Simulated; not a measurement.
**Run report: FeCu, single-point calculation**

- system: FeCu (2 atoms in the cell)
- method: DFT, PBEsol, PAW with the program's default frozen-core files, scalar-relativistic, spin-polarised

The structure derives from a Materials Project entry. It belongs to a series of runs on one base structure; here: free moments from the typed start, PAW files. Figures and captions count atoms from 1; the log counts them from 0 in places.

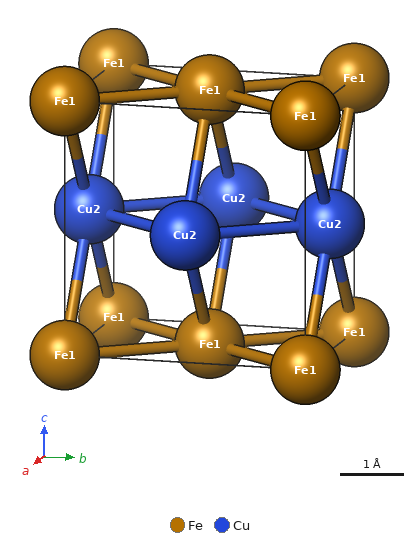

Fig. 1: The structure as given in the input (ball-and-stick view of the cell 2 times as large as that of the calculation, set on its symmetry axes, seen slightly off an axis; atoms are numbered from 1 in the order of the input). An atom can appear more than once, as a periodic image.

Key numbers:

```csv
quantity,value
outcome,converged
space group (tolerance 0.01 Å),Cmmm (65)
electrons treated,35
free energy,−11037.2233 eV
Fermi energy,17.221 eV
net moment of the cell,2.66 μB
integrated absolute moment,2.86 μB
pressure,−6.69 GPa
largest force (length of the vector),under 0.001 eV/Å
hardware,"2 threads of Intel Xeon (Granite Rapids), 32 GiB of memory available, shared host"
wall time,5.5 s (CPU time 9.7 s)
peak memory,0.48 GiB
```

Remarks:

The cell is under a tension of 6.7 GPa at this level, so it is not at its equilibrium volume.

Input file:
```yaml
crystal:
  lattice:
    - [1.438272, -1.987934, 0.0]
    - [1.438272, 1.987934, 0.0]
    - [0.0, 0.0, 4.138135]
  atoms:
    - { symbol: Fe, position: [0.0, 0.0, 0.0], spin: 3.0 }
    - { symbol: Cu, position: [0.5, 0.5, 0.5] }
magnetization:
  spin_polarized: true
kpoints:
  mp_grid: { grid: [12, 12, 6] }
scf:
  occupations: { method: fermi_dirac, width: 0.03 }
  lower_state_search: "off"
hamiltonian:
  xc: pbesol
  pseudopotentials: { kind: paw }
output:
  forces: true
  stress: true
  eigenvalues: true
```

Run as:
```bash
dft run input.yaml --threads 2 --pin off --max-ram 5120MiB --backend cpu --events-out ev --progress --plain --runs-dir out
```

The program's output:
```
Engine: dft, x86_64-unknown-linux-gnu
Pseudopotentials: kind: paw
Pseudopotential: Fe, paw, valence charge 16, recommended cutoff 420 eV (normal), Fe.paw
Pseudopotential: Cu, paw, valence charge 19, recommended cutoff 420 eV (normal), Cu.paw
Functional definition: PBEsol
  exchange = pbesol_x
  correlation = pbesol_c
Crystal: 2 atoms, lattice volume = 23.663 Å³
Basis set: ecut = 420 eV, 447 PW (Γ), exchange–correlation on 36×36×60 points (8 copies of the dense FFT grid, shifted against one another)
Bands: 23, of which v1, the nominal top of the filled ones, is band 18 counted from 1 (17 counted from 0)
Symmetry: 8 space group operations
Space group: Cmmm (ITA 65), of the structure as read, at distance tolerance 2.9e-5 Å
Magnetic group: BNS 65.481 (UNI 579), of the structure as read, at distance tolerance 2.9e-5 Å
k-points: 172 of 864
Non-local potential: Fe, projectors of the file, l = 0: 3, l = 1: 2, l = 2: 3, l = 3: 1
Non-local potential: Cu, projectors of the file, l = 0: 3, l = 1: 2, l = 2: 3, l = 3: 1
PAW form: soft (Blöchl's): semilocal exchange-correlation on the pseudo side does not see the compensation charge
PAW frozen core: Fe, regenerated for the run's functional, and the local potential with it (the file was generated under x = pbe(κ = 0.804, μ = 0.2195149727645171), c = pbe(β = 0.06672455060314922))
PAW frozen core: Cu, regenerated for the run's functional, and the local potential with it (the file was generated under x = pbe(κ = 0.804, μ = 0.2195149727645171), c = pbe(β = 0.06672455060314922))
PAW one-centre angular grid: Fe, 590 points (default); XC on 64 Gauss nodes
PAW one-centre angular grid: Cu, 590 points (default); XC on 64 Gauss nodes
Initial density: superposition of atomic densities (chi_scale 0.1, normalization cell)
Starting moments: Σ|m| = 3 μB on 1 of 2 sites
Initial wavefunctions: pseudopotential atomic-orbital guess
Functional: x = pbesol(κ = 0.804, μ = 0.12345679012345678), c = pbesol(β = 0.046)
SCF iter   1: F=—  HF=-11043.606618 eV  |F-HF|=—  |Δ(HF+E_count)|=         —  Δρ=5.70e-1 (↑3.71e-1 ↓5.70e-1)  dr2=1.93e2  dr2_m=6.30e0  M=0.920 μB ∫|m|=1.013 μB  β_m=0.30  ethr=3.10e-3  ⟨swp⟩=4.8  Hψ=29494  notcnv=0
preconditioner: auto → none  [metal: Δε(μ)=0.004 eV  Ē_g=8.815 eV  σ=0.030 eV  W_gap=0.03  n_scr=6 (ndim 8)  ℏωp=33.3 eV  f_vac=0.000  D(μ)=6.43/eV (n_scr^D=142)  sad-step TF]
SCF iter   2: F=—  HF=-11049.462074 eV  |F-HF|=—  |Δ(HF+E_count)|=    5.86e0  Δρ=3.54e-1 (↑3.54e-1 ↓2.50e-1)  dr2=5.71e1  dr2_m=1.51e0  M=1.856 μB ∫|m|=2.018 μB  β_m=0.30  ethr=3.10e-3  ⟨swp⟩=4.0  Hψ=25074  notcnv=0  defer=104
SCF iter   3: F=—  HF=-11038.449442 eV  |F-HF|=—  |Δ(HF+E_count)|=    1.10e1  Δρ=1.14e-1 (↑1.09e-1 ↓1.14e-1)  dr2=8.04e0  dr2_m=2.87e-2  M=2.655 μB ∫|m|=2.819 μB  β_m=0.30  ethr=3.10e-3  ⟨swp⟩=3.6  Hψ=23240  notcnv=0  defer=281
SCF iter   4: F=—  HF=-11037.304251 eV  |F-HF|=—  |Δ(HF+E_count)|=    1.15e0  Δρ=4.65e-2 (↑4.63e-2 ↓4.65e-2)  dr2=1.77e0  dr2_m=1.67e-2  M=2.710 μB ∫|m|=2.863 μB  β_m=0.30  ethr=3.10e-3  ⟨swp⟩=2.4  Hψ=18338  notcnv=0  defer=296
SCF iter   5: F=—  HF=-11037.203186 eV  |F-HF|=—  |Δ(HF+E_count)|=   1.01e-1  Δρ=2.27e-2 (↑2.27e-2 ↓2.09e-2)  dr2=3.65e-1  dr2_m=1.39e-2  M=2.710 μB ∫|m|=2.867 μB  β_m=0.30  ethr=3.10e-3  ⟨swp⟩=2.0  Hψ=12182  notcnv=0  defer=289
SCF iter   6: F=—  HF=-11037.214191 eV  |F-HF|=—  |Δ(HF+E_count)|=   1.10e-2  Δρ=1.09e-2 (↑1.09e-2 ↓6.00e-3)  dr2=1.31e-2  dr2_m=1.15e-2  M=2.679 μB ∫|m|=2.844 μB  β_m=0.30  ethr=1.04e-3  ⟨swp⟩=2.6  Hψ=10611  notcnv=0  defer=289
SCF iter   7: F=—  HF=-11037.217057 eV  |F-HF|=—  |Δ(HF+E_count)|=   2.87e-3  Δρ=7.16e-3 (↑7.16e-3 ↓5.63e-3)  dr2=4.72e-3  dr2_m=7.39e-3  M=2.680 μB ∫|m|=2.851 μB  β_m=0.30  ethr=3.75e-5  ⟨swp⟩=2.1  Hψ=12541  notcnv=0  defer=274
Mixer restart at iter 7: flushing history
spin-set hold released at iteration 7 (the charge has settled, or the pull on large starting moments outlasts its swing): the magnetisation degrees of freedom join the quasi-Newton model from the next iteration; the mixer history was flushed
SCF iter   8: F=—  HF=-11037.220025 eV  |F-HF|=—  |Δ(HF+E_count)|=   2.97e-3  Δρ=7.18e-3 (↑3.95e-3 ↓7.18e-3)  dr2=6.65e-3  dr2_m=5.76e-3  M=2.670 μB ∫|m|=2.848 μB  β_m=0.42  ethr=1.35e-5  ⟨swp⟩=2.1  Hψ=11132  notcnv=0  defer=274
SCF iter   9: F=—  HF=-11037.228220 eV  |F-HF|=—  |Δ(HF+E_count)|=   8.20e-3  Δρ=9.69e-3 (↑9.69e-3 ↓8.74e-3)  dr2=7.13e-2  dr2_m=1.34e-3  M=2.680 μB ∫|m|=2.862 μB  β_m=0.12  ethr=1.35e-5  ⟨swp⟩=2.4  Hψ=14746  notcnv=0  defer=274  recentre
SCF iter  10: F=—  HF=-11037.221422 eV  |F-HF|=—  |Δ(HF+E_count)|=   6.80e-3  Δρ=3.60e-3 (↑3.16e-3 ↓3.60e-3)  dr2=1.66e-4  dr2_m=2.34e-3  M=2.670 μB ∫|m|=2.854 μB  β_m=0.31  ethr=1.35e-5  ⟨swp⟩=2.1  Hψ=15036  notcnv=0  defer=276
SCF iter  11: F=—  HF=-11037.223370 eV  |F-HF|=—  |Δ(HF+E_count)|=   1.95e-3  Δρ=8.07e-4 (↑3.30e-4 ↓8.07e-4)  dr2=2.14e-4  dr2_m=2.10e-5  M=2.661 μB ∫|m|=2.860 μB  β_m=0.32  ethr=4.74e-7  ⟨swp⟩=2.0  Hψ=15246  notcnv=0  defer=276
SCF iter  12: F=—  HF=-11037.223351 eV  |F-HF|=—  |Δ(HF+E_count)|=   1.82e-5  Δρ=3.10e-4 (↑1.22e-4 ↓3.10e-4)  dr2=1.87e-5  dr2_m=3.47e-6  M=2.661 μB ∫|m|=2.861 μB  β_m=0.36  ethr=4.74e-7  ⟨swp⟩=2.1  Hψ=9790  notcnv=0  defer=276
SCF iter  13: F=—  HF=-11037.223349 eV  |F-HF|=—  |Δ(HF+E_count)|=   2.93e-6  Δρ=9.88e-5 (↑4.27e-5 ↓9.88e-5)  dr2=7.91e-7  dr2_m=8.72e-7  M=2.661 μB ∫|m|=2.861 μB  β_m=0.48  ethr=5.33e-8  ⟨swp⟩=2.0  Hψ=9531  notcnv=0  defer=276
SCF iter  14: F=—  HF=-11037.223349 eV  |F-HF|=—  |Δ(HF+E_count)|=   7.16e-7  Δρ=4.39e-5 (↑4.08e-5 ↓4.39e-5)  dr2=2.66e-7  dr2_m=3.07e-7  M=2.661 μB ∫|m|=2.861 μB  β_m=0.74  ethr=2.26e-9  ⟨swp⟩=2.1  Hψ=12659  notcnv=0  defer=276
iter 15 met the thresholds in force, and the SCF goes on: an eigenvalue changes by 0.59 meV, over its tolerance of 0.50 meV (output.eigenvalues, Limitations)
SCF iter  15: F=-11037.223350 eV  HF=-11037.223350 eV  |F-HF|=5.82e-9  |Δ(HF+E_count)|=   3.33e-7  Δρ=9.93e-6 (↑5.22e-6 ↓9.93e-6)  dr2=1.10e-8  dr2_m=9.50e-9  M=2.661 μB ∫|m|=2.861 μB  β_m=0.78  ethr=2.86e-10  ⟨swp⟩=7.4  Hψ=36369  notcnv=0
SCF iter  16: F=-11037.223350 eV  HF=-11037.223350 eV  |F-HF|=3.99e-9  |Δ(HF+E_count)|=   3.83e-9  Δρ=4.74e-6 (↑1.53e-6 ↓4.74e-6)  dr2=4.49e-9  dr2_m=1.34e-9  M=2.661 μB ∫|m|=2.861 μB  ethr=3.14e-11  ⟨swp⟩=2.0  Hψ=23397  notcnv=0
SCF 1 converged in 16 iterations: F = -11037.223350 eV  dr2 = 4.49e-9
  greatest PAW one-centre occupation: 1.002 electrons in one spin orbital (limit 2), on the Fe atom at site 0 (counted from 0), in its partial waves of l = 1
```

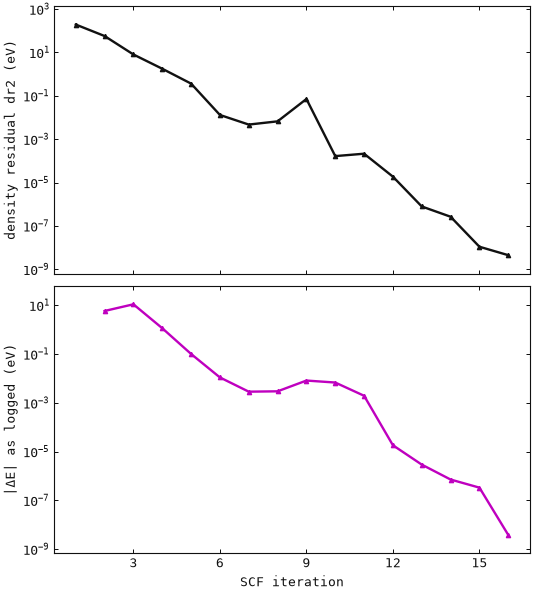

Fig. 2: Convergence of the self-consistent field: density residual dr2 and size of the energy change against the SCF iteration. The residual comes down, with one marked jump up, by a factor of about 10, at step 9.

```
SCF converged after 16 iterations
an eigenvalue changed by more than its tolerance at an iteration that met the thresholds in force, so the SCF went on 1 time: the last check found none over its tolerance
Magnetization: 2.6607 μB (18.8304 up, 16.1696 down)
Absolute magnetization: 2.8625 μB (∫|ρ↑−ρ↓|, with the PAW one-centre terms)
Spin contamination: 0.0826 ħ² per cell (⟨S²⟩ above its minimum at these occupations)
Per-site moments (μB) at R_I (Å): [(2.577405855641346, 1.0121398387587266), (0.1007417654059221, 1.0121398387587266)]
Free energy (F): -11037.223350 eV
Harris-Foulkes:  -11037.223350 eV  (|F-HF|=3.99e-9)
Internal energy: -11037.217805 eV  (E = F + TS)
E sigma→0 (E₀):  -11037.220577 eV
Entropy (-TS):   -0.005545 eV (-2.772 meV/atom)
Fermi energy:    17.220543 eV
--- Per-component energies (eV) ---
  E_band       = -586.926379
  E_kinetic    = 648.688625
  E_local      = -6217.191246  (includes V_loc(G=0)·N_el)
  E_nonlocal   = 611.145149
  E_hartree    = 2690.348915
  E_xc         = -205.641789
  E_vxc        = -266.145709  (∫ρ·V_xc dr)
  E_paw        = -2960.009601  (= ΣΔE_a)
  E_vpaw       = -744.122180  (= ΣTr[D̂ρ^β])
  E_aug_tail   = 0.001144  (compensation charges beyond the density's cutoff)
  E_ewald      = -5604.944404
  E_core_change = 0.385404  (= ΣΔE_core)
  E_smearing   = -0.005545  (= −TS)
  E_closure    = -0.000000  (closes the sum)
  Σ components = -11037.223350   (vs F -11037.223350, Δ=0.00e0)
--- Forces (eV/Å), atoms counted from 1 ---
  atom   1  Fe     0.00000000     0.00000000     0.00000000
  atom   2  Cu     0.00000000     0.00000000     0.00000000
  max |Σ_I F_I| component: 2.52e-29 eV/Å
--- Stress (GPa, compression-positive) ---
       -6.425431       0.000000       0.000000
        0.000000      -6.975709       0.000000
        0.000000       0.000000      -6.659786
  P = ⅓ Tr σ = -6.6870 GPa (-66.870 kbar)
--- Band table (eV; the first three rows and the last of 344) ---
  k-point 0 ↑: bands = ["-95.3677", "-70.8518", "-52.9236", "-52.8321", "-52.7794", "-37.2149", "-36.8390", "-36.6843", "8.0554", "11.9777", "13.2647", "14.1271", "14.1594", "14.2975", "14.9524", "14.9897", "15.9375", "15.9522", "16.3245", "16.4924", "22.1784", "34.8049", "35.5250"]
  k-point 1 ↑: bands = ["-95.3677", "-70.8518", "-52.9236", "-52.8321", "-52.7794", "-37.2152", "-36.8390", "-36.6843", "8.3155", "11.8931", "13.3010", "14.0977", "14.2548", "14.2561", "14.9215", "14.9526", "15.5666", "15.9340", "15.9443", "16.1918", "23.6983", "35.1162", "35.9354"]
  k-point 2 ↑: bands = ["-95.3677", "-70.8519", "-52.9234", "-52.8320", "-52.7794", "-37.2160", "-36.8391", "-36.6843", "9.0603", "11.3907", "13.3850", "13.9316", "14.1620", "14.4203", "14.4957", "14.8975", "14.9529", "15.8777", "15.8895", "15.9286", "26.8373", "34.6173", "36.0272"]
  k-point 171 ↓: bands = ["-95.1722", "-67.8195", "-52.7398", "-52.7218", "-52.7023", "-34.2728", "-34.1317", "-34.1281", "12.7706", "13.2950", "14.2403", "14.6086", "14.6971", "15.0335", "15.7685", "17.1753", "17.9098", "19.7603", "21.7638", "21.9131", "22.9419", "25.6383", "28.8844"]
```

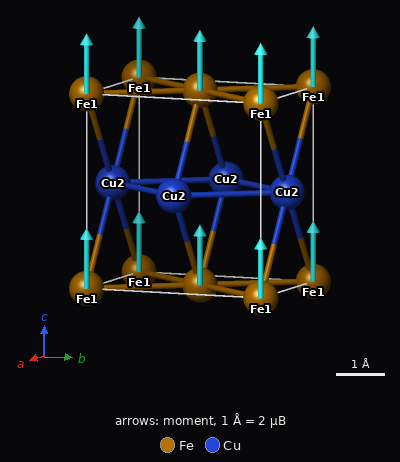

Fig. 3: Magnetic moments of the sites as teal arrows (ball-and-stick view of the cell 2 times as large as that of the calculation, set on its symmetry axes, seen slightly off an axis; atoms are numbered from 1 in the order of the input); small moments hardly show. The run is collinear, so the axis drawn is arbitrary. Site moments: Fe1 (2.58 μB); Cu2 (0.10 μB). They are counted near the atoms and needn't add up to the moment of the cell.
